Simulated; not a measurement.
# Si2N2O (Sinoite): band gap by G0W0 on LDA

Aim: the quasiparticle gap of Si2N2O (Sinoite), starting from LDA.

Program: an electronic-structure code. Level of theory: LDA, then G0W0 on it, plane waves, PAW. Results are calculated unless marked as measured.

**1. The starting structure**

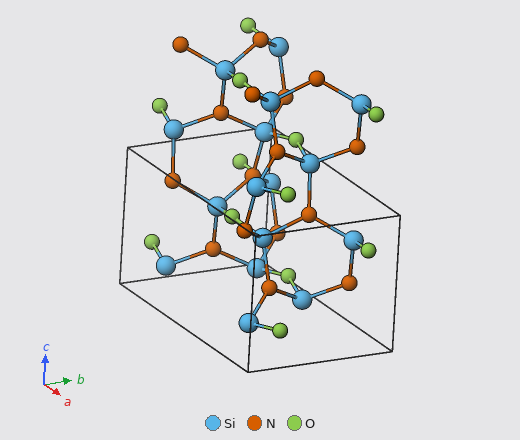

The cell as given, slightly off an axis (silicon blue, nitrogen orange, oxygen green). 1×1×2 cells are drawn. This picture shows the conventional cell, with its axes. Some periodic images of atoms are drawn too.

Geometry: measured cell, ions relaxed with LDA. The runs that relaxed it are not among those shown.

The logs state that the PAW files were generated under PBE.

**2. Bands along the symmetry lines**

Levels along a band path and on the mesh show where this functional puts the band edges.

This step: DFT, LDA, plane waves, PAW; PAW set soft_1.

input.yaml

```yaml
crystal:
  lattice:
    - [4.4345, -2.7465, 0.0]
    - [4.4345, 2.7465, 0.0]
    - [0.0, 0.0, 4.849]
  atoms:
    - { symbol: Si, position: [0.0268637667, 0.3273850703, 0.2756089553] }
    - { symbol: Si, position: [0.9731362333, 0.6726149297, 0.7756089553] }
    - { symbol: Si, position: [0.6726149297, 0.9731362333, 0.2756089553] }
    - { symbol: Si, position: [0.3273850703, 0.0268637667, 0.7756089553] }
    - { symbol: "N", position: [0.0959594669, 0.3430010005, 0.6197741386] }
    - { symbol: "N", position: [0.9040405331, 0.6569989995, 0.1197741386] }
    - { symbol: "N", position: [0.6569989995, 0.9040405331, 0.6197741386] }
    - { symbol: "N", position: [0.3430010005, 0.0959594669, 0.1197741386] }
    - { symbol: O, position: [0.7922063002, 0.2077936998, 0.2252338121] }
    - { symbol: O, position: [0.2077936998, 0.7922063002, 0.7252338121] }
kpoints:
  mp_grid: { grid: [6, 6, 6] }
  band_path:
    path:
      - [[0.0, 0.0, 0.0], [0.5, 0.5, 0.0], [0.65410192, 0.34589808, 0.0]]
      - [[0.34589808, -0.34589808, 0.0], [0.0, 0.0, 0.0], [0.0, 0.0, -0.5], [0.34589808, -0.34589808, -0.5]]
      - [[0.65410192, 0.34589808, -0.5], [0.5, 0.5, -0.5], [0.5, 0.5, 0.0]]
      - [[0.0, 0.0, 0.0], [0.5, 0.0, 0.0], [0.5, 0.0, -0.5], [0.0, 0.0, -0.5], [0.5, 0.5, -0.5]]
    npoints: 10
hamiltonian:
  xc: lda
  pseudopotentials: { kind: paw, paw: { folder: soft_1 }, xc_functional: pbe }
scf:
  occupations: { method: fermi_dirac, width: 0.02 }
  n_extra_bands: 7
output:
  eigenvalues: true
  write_density: true
  write_potential: true
  elf: true
  volumetric_format: npy
```

On the command line:

```sh
$ dft run input.yaml --threads 3 --pin off --max-ram 92160MiB --backend cuda --events-out ev --progress --plain --runs-dir out --devices 1 --max-vram 13GiB
```

Numbers of over 12 decimals in the logs are rounded to 6 here.

What it wrote:

```text
scf.n_extra_bands = 7 over 24 filled bands (N_el = 48.0): the run solves 31 bands
GPUs: using 1 of 1 available (devices: 1).
Engine: dft, x86_64-unknown-linux-gnu
Pseudopotentials: kind: paw
Pseudopotential: Si, paw, valence charge 4, recommended cutoff 420 eV (normal), soft_1/Si.paw
Pseudopotential: N, paw, valence charge 5, recommended cutoff 420 eV (normal), soft_1/N.paw
Pseudopotential: O, paw, valence charge 6, recommended cutoff 420 eV (normal), soft_1/O.paw
Functional definition: SPW92
  exchange = slater_x
  correlation = pw_c
device memory: the entry about to start is reckoned to put 3.1 GiB on a device that reports 37.0 GiB free (of which the cap on the GPU budget leaves the run 13.0 GiB)
GPU FFT provider: cuFFT
GPU libraries: cuBLAS 13.8.2, cuFFT 12.4.0, cuSOLVER 12.3.4
Crystal: 10 atoms, lattice volume = 118.115 Å³
Basis set: ecut = 420 eV, 2291 PW (Γ)
Bands: 31, of which v1, the nominal top of the filled ones, is band 24 counted from 1 (23 counted from 0)
Symmetry: 4 space group operations
Space group: Cmc21 (ITA 36), of the structure as read, at distance tolerance 4.9e-5 Å
k-points: 52 of 216 (time reversal used)
Non-local potential: Si, projectors of the file, l = 0: 2, l = 1: 2, l = 2: 1
Non-local potential: N, projectors of the file, l = 0: 2, l = 1: 2, l = 2: 1
Non-local potential: O, projectors of the file, l = 0: 2, l = 1: 2, l = 2: 1
PAW form: soft (Blöchl's): semilocal exchange-correlation on the pseudo side does not see the compensation charge
PAW frozen core: Si, regenerated for the run's functional, and the local potential with it (the file was generated under x = pbe(κ = 0.804, μ = 0.219515), c = pbe(β = 0.066725))
PAW frozen core: N, regenerated for the run's functional, and the local potential with it (the file was generated under x = pbe(κ = 0.804, μ = 0.219515), c = pbe(β = 0.066725))
PAW frozen core: O, regenerated for the run's functional, and the local potential with it (the file was generated under x = pbe(κ = 0.804, μ = 0.219515), c = pbe(β = 0.066725))
PAW one-centre angular grid: Si, 110 points (default); XC on 64 Gauss nodes
PAW one-centre angular grid: N, 110 points (default); XC on 64 Gauss nodes
PAW one-centre angular grid: O, 110 points (default); XC on 64 Gauss nodes
Initial density: superposition of atomic densities (chi_scale 0.1, normalization cell, long waves kept (reshape's long-wave potential 0.08 eV rms))
Initial wavefunctions: pseudopotential atomic-orbital guess
GPU buffer pool allocated for 46656 grid points (all kernels)
GPU transforms: local potential and band sums: pruned to the plane-wave sphere, on 36×36×36
Functional: x = slater, c = lda
SCF iter   1: F=—  HF=-5061.955272 eV  |F-HF|=—  |Δ(HF+E_count)|=         —  Δρ=1.45e-1  dr2=2.66e1  ethr=3.10e-3  ⟨swp⟩=8.3  Hψ=8786  notcnv=0
preconditioner: auto → Resta (q_TF=auto, 2.348 Å⁻¹)  ε∞=3.4  [insulator: Δε(μ)=6.219 eV  Ē_g=15.435 eV  σ=0.020 eV  W_gap=1.00  n_scr=22 (ndim 8)  ℏωp=23.7 eV  f_vac=0.035  D(μ)=0.00/eV (n_scr^D=0)  ε∞_Penn≈3.4]
SCF iter   2: F=—  HF=-5053.791433 eV  |F-HF|=—  |Δ(HF+E_count)|=    8.16e0  Δρ=4.56e-2  dr2=1.52e0  ethr=3.10e-3  ⟨swp⟩=3.9  Hψ=4722  notcnv=0  defer=104
SCF iter   3: F=—  HF=-5053.410367 eV  |F-HF|=—  |Δ(HF+E_count)|=   3.81e-1  Δρ=2.25e-2  dr2=4.18e-1  ethr=3.10e-3  ⟨swp⟩=3.1  Hψ=2394  notcnv=0  defer=52
SCF iter   4: F=—  HF=-5053.284782 eV  |F-HF|=—  |Δ(HF+E_count)|=   1.26e-1  Δρ=5.78e-3  dr2=3.10e-2  ethr=8.72e-4  ⟨swp⟩=4.0  Hψ=3234  notcnv=0  defer=52
SCF iter   5: F=—  HF=-5053.277768 eV  |F-HF|=—  |Δ(HF+E_count)|=   7.01e-3  Δρ=1.66e-3  dr2=3.76e-3  ethr=6.45e-5  ⟨swp⟩=2.7  Hψ=3630  notcnv=0  defer=52
SCF iter   6: F=—  HF=-5053.278159 eV  |F-HF|=—  |Δ(HF+E_count)|=   3.91e-4  Δρ=3.50e-4  dr2=2.00e-4  ethr=7.84e-6  ⟨swp⟩=2.9  Hψ=2484  notcnv=0  defer=52
SCF iter   7: F=—  HF=-5053.278208 eV  |F-HF|=—  |Δ(HF+E_count)|=   4.91e-5  Δρ=7.47e-5  dr2=8.28e-6  ethr=4.16e-7  ⟨swp⟩=2.7  Hψ=3070  notcnv=0  defer=52
SCF iter   8: F=—  HF=-5053.278307 eV  |F-HF|=—  |Δ(HF+E_count)|=   9.86e-5  Δρ=1.26e-5  dr2=2.06e-7  ethr=1.73e-8  ⟨swp⟩=2.2  Hψ=2741  notcnv=0  defer=52
SCF iter   9: F=-5053.278307 eV  HF=-5053.278307 eV  |F-HF|=2.23e-9  |Δ(HF+E_count)|=   1.15e-7  Δρ=2.12e-6  dr2=6.80e-9  ethr=2.08e-10  ⟨swp⟩=13.1  Hψ=7369  notcnv=0
SCF 1 converged in 9 iterations: F = -5053.278307 eV  dr2 = 6.80e-9
  greatest PAW one-centre occupation: 0.856 electrons in one spin orbital (limit 2), on the O atom at site 9 (counted from 0), in its partial waves of l = 0
device memory: the entry about to start is reckoned to put 1.8 GiB on a device that reports 39.0 GiB free (of which the cap on the GPU budget leaves the run 13.0 GiB)
NSCF: frozen V_eff on 114 k-points
SCF converged after 9 iterations
Free energy (F): -5053.278307 eV
Harris-Foulkes:  -5053.278307 eV  (|F-HF|=2.23e-9)
Internal energy: -5053.278307 eV  (E = F + TS)
E sigma→0 (E₀):  -5053.278307 eV
Fermi energy:    7.686750 eV
--- Per-component energies (eV) ---
  E_band       = -93.449275
  E_kinetic    = 1053.538915
  E_local      = -2208.847582  (includes V_loc(G=0)·N_el)
  E_nonlocal   = 344.093410
  E_hartree    = 794.564356
  E_xc         = -607.330151
  E_vxc        = -682.684392  (∫ρ·V_xc dr)
  E_paw        = -2724.662969  (= ΣΔE_a)
  E_vpaw       = -188.681955  (= ΣTr[D̂ρ^β])
  E_aug_tail   = 0.005322  (compensation charges beyond the density's cutoff)
  E_ewald      = -1705.490949
  E_core_change = 0.851342  (= ΣΔE_core)
  E_smearing   = -0.000000  (= −TS)
  E_closure    = 0.000000  (closes the sum)
  Σ components = -5053.278307   (vs F -5053.278307, Δ=0.00e0)
--- Band table (eV; the first three rows and the last of 52) ---
  k-point 0: bands = [... 20 lower, 3.4698, 4.1062, 4.3744, 5.2116, 10.1537, 11.5751, 11.6242, 12.3951, ... 3 higher]
  k-point 1: bands = [... 20 lower, 3.4243, 4.0437, 4.4773, 5.1786, 10.4873, 11.6035, 11.9300, 12.3404, ... 3 higher]
  k-point 2: bands = [... 20 lower, 3.3848, 3.9118, 4.7287, 5.1258, 11.2262, 11.4382, 11.5268, 11.5853, ... 3 higher]
  k-point 51: bands = [... 20 lower, 3.5841, 3.5841, 4.5599, 4.5599, 11.2031, 11.2031, 12.1146, 12.1146, ... 3 higher]
```

Wall time 10 s (1 × NVIDIA H100 80GB HBM3 (shared by 6 runs) with 3 threads of AMD EPYC 7R13 (Zen 3), shared host); peak memory 0.89 GiB.

Reading the cycles: dr2 is the Hartree energy of the density residual (eV), the measure of convergence; HF is the Harris–Foulkes estimate of the energy, which meets the free energy F at convergence.

Numbers from this step:

```yaml
filled_bands: 24
gap: 4.942 eV
valence_top_at: Γ
conduction_bottom_at: Γ
least_direct_gap: 4.942 eV
```

Over mesh and path the gap is 4.942 eV, direct, at k = Γ.

The electronic bands at the labelled points (eV, zero at the top of the highest nominally filled band):

| point | band 21 | band 22 | band 23 | band 24 | band 25 | band 26 | band 27 | band 28 |
| --- | --- | --- | --- | --- | --- | --- | --- | --- |
| Γ | -1.74 | -1.11 | -0.84 | 0.00 | 4.94 | 6.36 | 6.41 | 7.18 |
| Y | -2.28 | -1.00 | -0.49 | -0.28 | 6.30 | 6.49 | 7.02 | 7.35 |
| F0 | -2.16 | -1.13 | -0.71 | -0.56 | 6.42 | 6.77 | 7.18 | 7.29 |
| jump to Δ0 | -2.16 | -1.13 | -0.71 | -0.56 | 6.42 | 6.77 | 7.18 | 7.29 |
| Γ | -1.74 | -1.11 | -0.84 | 0.00 | 4.94 | 6.36 | 6.41 | 7.18 |
| Z | -1.50 | -1.50 | -0.23 | -0.23 | 5.75 | 5.75 | 6.36 | 6.36 |
| B0 | -1.35 | -1.35 | -1.06 | -1.06 | 6.52 | 6.52 | 6.98 | 6.98 |
| jump to G0 | -1.35 | -1.35 | -1.06 | -1.06 | 6.52 | 6.52 | 6.98 | 6.98 |
| T | -1.63 | -1.63 | -0.65 | -0.65 | 5.99 | 5.99 | 6.90 | 6.90 |
| Y | -2.28 | -1.00 | -0.49 | -0.28 | 6.30 | 6.49 | 7.02 | 7.35 |
| jump to Γ | -1.74 | -1.11 | -0.84 | 0.00 | 4.94 | 6.36 | 6.41 | 7.18 |
| S | -1.89 | -1.34 | -0.73 | -0.44 | 6.69 | 6.76 | 6.91 | 6.98 |
| R | -1.51 | -1.51 | -0.72 | -0.72 | 6.75 | 6.75 | 6.86 | 6.86 |
| Z | -1.50 | -1.50 | -0.23 | -0.23 | 5.75 | 5.75 | 6.36 | 6.36 |
| T | -1.63 | -1.63 | -0.65 | -0.65 | 5.99 | 5.99 | 6.90 | 6.90 |

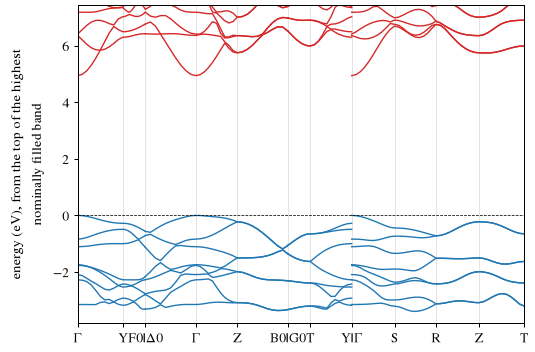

Electronic bands along the path; lines of filled and empty bands in two colours.

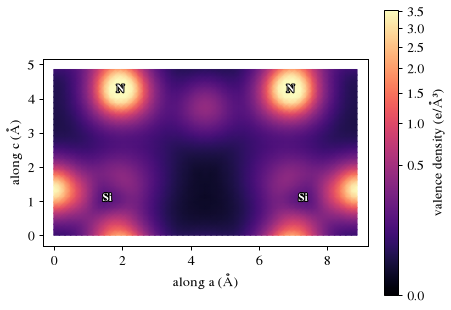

Valence density in the ac plane of the conventional cell at fractional y = 0.124, with atoms of Si and N within 0.2 Å of it. It is the smooth field of the valence electrons, not physical close to the nuclei. The colour scale is stretched toward low values.

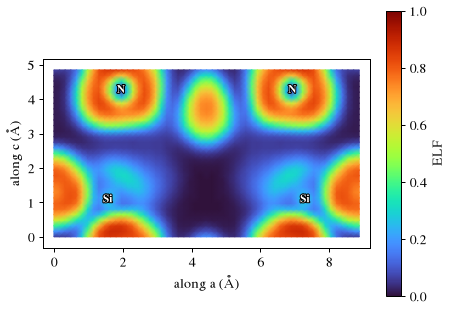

ELF in the ac plane of the conventional cell at fractional y = 0.124, with atoms of Si and N within 0.2 Å of it. It is the smooth field of the valence electrons, not physical close to the nuclei.

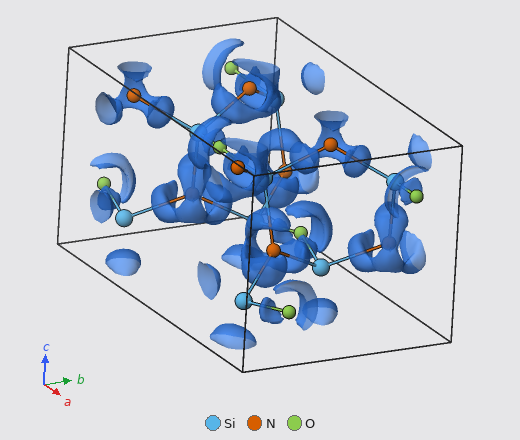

Surface of ELF = 0.82.

[end of part 1 of 2]

[Paths, hosts, dates, memory and timing lines, banners, echoed tables and standing remarks are left out of the program output.]

[Logs are printed without paths, hosts, clocks, repeated set-up lines and the standing remarks that a program may print on its own settings, such as how far it seeks lower states.]

[Runs of the session that timed out or met a known fault of the program may be left out.]

[Cells called generated may have been cut or substituted from an entry of the Crystallography Open Database or the Materials Project.]

[Hosts, paths, dates, database ids (printed as entryN), source tags and the programs' standing remarks are cut or masked in the printed files.]

[Where an RPA ε∞ is given, it is that of the G0W0 mesh and is not shown converged in it. Names of k-points follow the symmetry that the program found, which can be lower than the space group named. Band edges on a path are those of the sampled points; other points can move an edge, and change direct to indirect where valleys lie close.]

[Hybrid gaps are those of their k-mesh and are not shown converged in it.]
